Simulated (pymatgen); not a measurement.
# Reading strain from powder lines: CsMnI₃

CsMnI₃ (space group P6₃/mmc, No. 194), a = 8.190 Å and c = 6.958 Å. Kinematic patterns for X-rays of 0.5 Å, computed for this cell and for copies with all axes scaled by −1.0 % and +0.5 %.

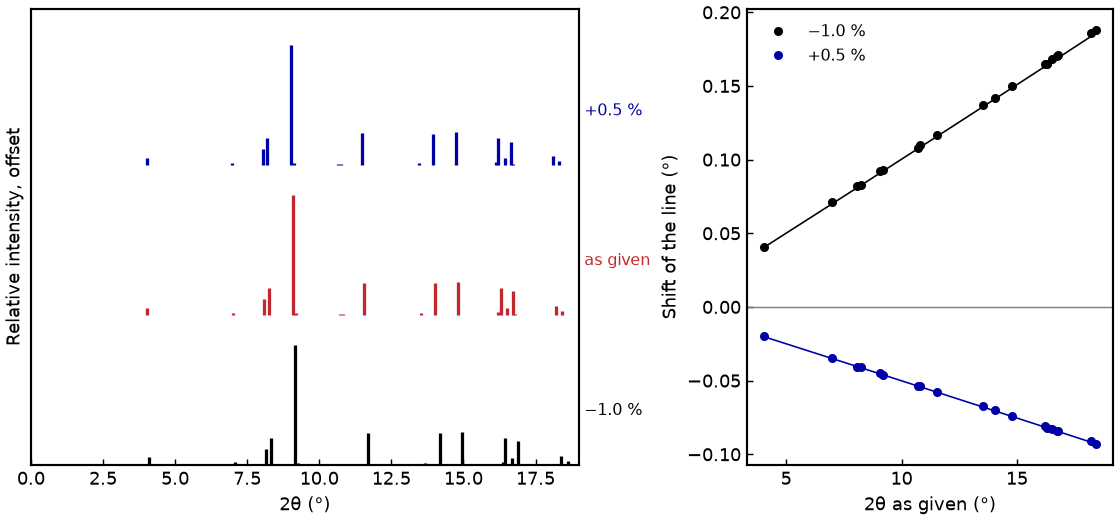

When every axis shrinks by 1.0 %, (100) at 4.04° moves by 0.04° and (204) at 18.42° by 0.19°. Differentiating Bragg's law gives Δ(2θ) = −2 tan θ · Δd/d (the curves on the right), so the same strain shifts lines at high angles most. That's why lattice constants are best taken from them.

Wall times of the underlying runs (pymatgen, X-ray powder pattern, CsMnI3): 3 runs, 1.2 s each, on 1 thread of Arm Neoverse V2, shared host.
